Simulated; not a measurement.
## Electronic structure of HfTe2 (slab) in real space

```yaml
crystal:
  lattice:
    - [3.99240, 0.00000, 0.00000]
    - [-1.99620, 3.45752, 0.00000]
    - [0.00000, 0.00000, 25.51058]
  atoms:
    - { symbol: Te, position: [0.66667, 0.33333, 0.29400] }
    - { symbol: Hf, position: [0.00000, 0.00000, 0.36217] }
    - { symbol: Te, position: [0.33333, 0.66667, 0.43034] }
    - { symbol: Te, position: [0.66667, 0.33333, 0.56966] }
    - { symbol: Hf, position: [0.00000, 0.00000, 0.63783] }
    - { symbol: Te, position: [0.33333, 0.66667, 0.70600] }
```

Level of theory: Kohn-Sham DFT of a periodic cell, PBE, built-in PAW.

Core electrons are frozen (PAW), and the valence fields are smoothed inside the atomic spheres.

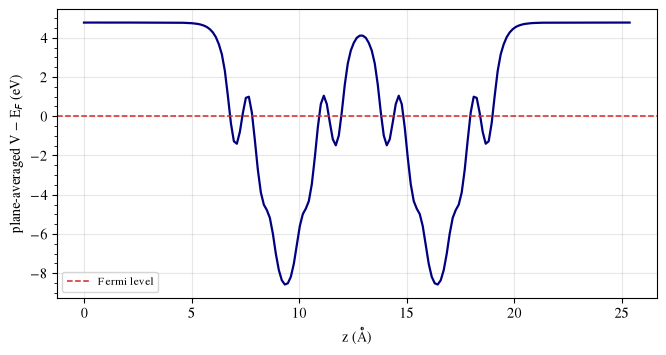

Figure 1. Plane average of the electrostatic potential (local pseudopotential plus Hartree) felt by an electron across the slab.

How far below the vacuum level is the Fermi level?

The potential is flat in the vacuum, 4.77 eV above the Fermi level; this is the work function, the same on both faces.

What are the slab's thickness and the vacuum gap?

The outermost nuclei are 10.5 Å apart, in 6 atomic planes; the vacuum between periodic images is 15.0 Å wide.

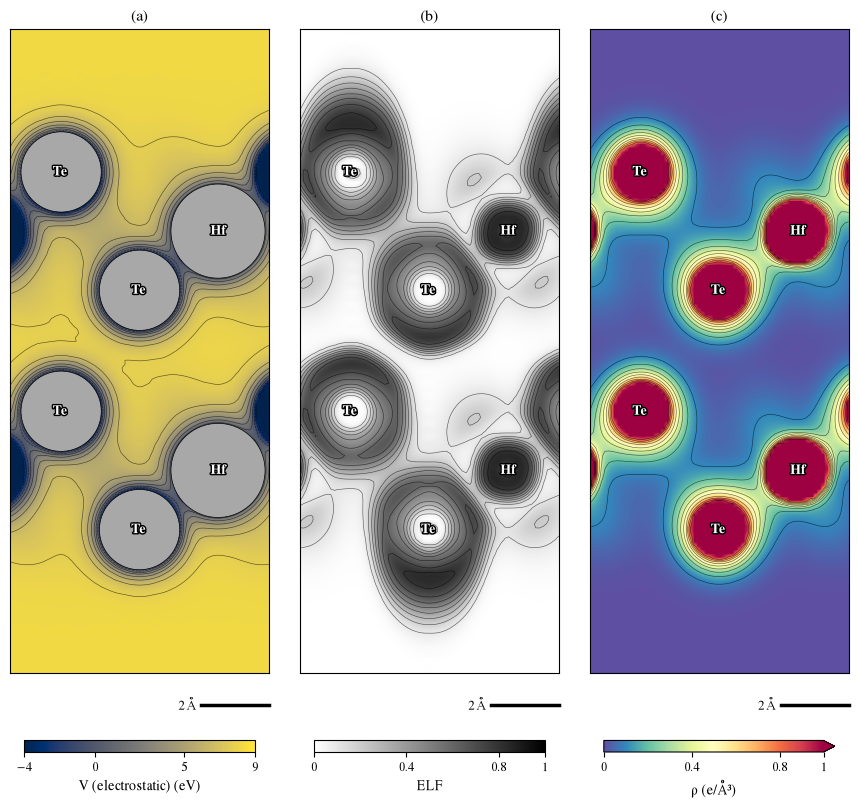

Figure 2. (a) electrostatic potential (local pseudopotential plus Hartree) felt by an electron; (b) ELF; (c) valence charge density (pseudo) on the (110) plane of the calculation cell, a cut from vacuum to vacuum. Grey discs cover the atomic cores in the potential map.

What do the fields say about this system?

- The plane passes through Te and Hf nuclei.
- Hf–Te (2.89 Å): ρ at the midpoint is about 0.36 e/Å³; the ELF peaks at about 0.70 in the valence shell of Te, 1.3 Å from its nucleus, and is about 0.60 at the midpoint.
- The density dies away to nearly zero in the vacuum.
- The features right at Hf lie inside the PAW spheres, where the map follows smoothed inner orbitals and isn't to be read closely.
- Outside the cores the potential energy rises away from the atoms and is highest in the vacuum; its zero is arbitrary.

Metal or insulator at this level of theory?

It is gapless in this calculation (a metal or semimetal).

Timing: the run behind this (6 atoms in its input) took 4.1 s (wall time) on 4 threads of Arm Neoverse V2, with a peak memory of 0.95 GiB. The command was `dft run input.yaml --threads 4 --pin off --max-ram 11264MiB --backend cpu --events-out ev --progress --plain --runs-dir out`. The host was shared, so the time is rough. The program was a development build.
